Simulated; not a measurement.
# GaAs: the cost of one run

Computed with an electronic-structure code (DFT LDA, scalar-relativistic, plane waves, PAW, unless a step's input says otherwise).

3 further runs of the same task are left out: 3 set aside as unsound or not needed.

### Step 1. The starting structure

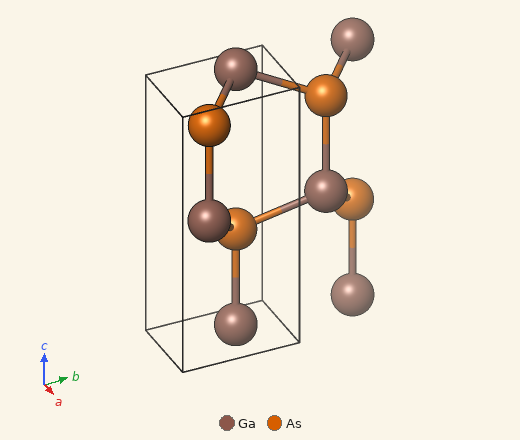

Start, viewed slightly off an axis; gallium brown, arsenic orange. 1×2×1 cells are drawn. Atoms on the faces are drawn again on the opposite ones.

Coordinates:

```xyz
4
Lattice="3.9478 0.0000 0.0000 -1.9739 3.4189 0.0000 0.0000 0.0000 6.5119" Properties=species:S:1:pos:R:3 pbc="T T T"
Ga    0.0000    2.2793    6.5124
Ga    1.9739    1.1396    3.2564
As    0.0000    2.2793    2.4350
As    1.9739    1.1396    5.6909
```

It goes back to an entry of the Materials Project, which need not be the stable form.

This cell was relaxed beforehand with the same method: volume 21.97 Å³/atom, gap on the mesh 0.50 eV.

### Step 2. The cell under 7 GPa

At a set pressure the run lowers the enthalpy E + PV, so the energy alone may rise along the way.

Contents of input.yaml:

```yaml
crystal:
  lattice:
    - [3.9478414218, 0.0, 0.0]
    - [-1.9739207109, 3.4189309614, 0.0]
    - [0.0, 0.0, 6.5118808529]
  atoms:
    - { symbol: Ga, position: [0.3333333333, 0.6666666667, 1.0000728648] }
    - { symbol: Ga, position: [0.6666666667, 0.3333333333, 0.5000728648] }
    - { symbol: As, position: [0.3333333333, 0.6666666667, 0.3739271352] }
    - { symbol: As, position: [0.6666666667, 0.3333333333, 0.8739271352] }
basis:
  ecutwfc: 420
kpoints:
  mp_grid: { grid: [12, 12, 6] }
hamiltonian:
  xc: lda
scf:
  occupations: { method: fixed }
output:
  forces: true
  stress: true
  eigenvalues: true
relax:
  adjacent_minimum: "off"
  f_tol: 0.001
  max_steps: 60
  cell: { stress_tol: 0.02, p_target: 7.0 }
```

On the command line:

```
$ dft run input.yaml --threads 1 --pin off --max-ram 3072MiB --backend cpu --events-out ev --progress --plain --runs-dir out
```

**Question.** How long does this run take on 1 thread of Arm Neoverse V1, shared host, and how much memory does it need?

About 1.8 min, with a peak of 0.44 GiB.
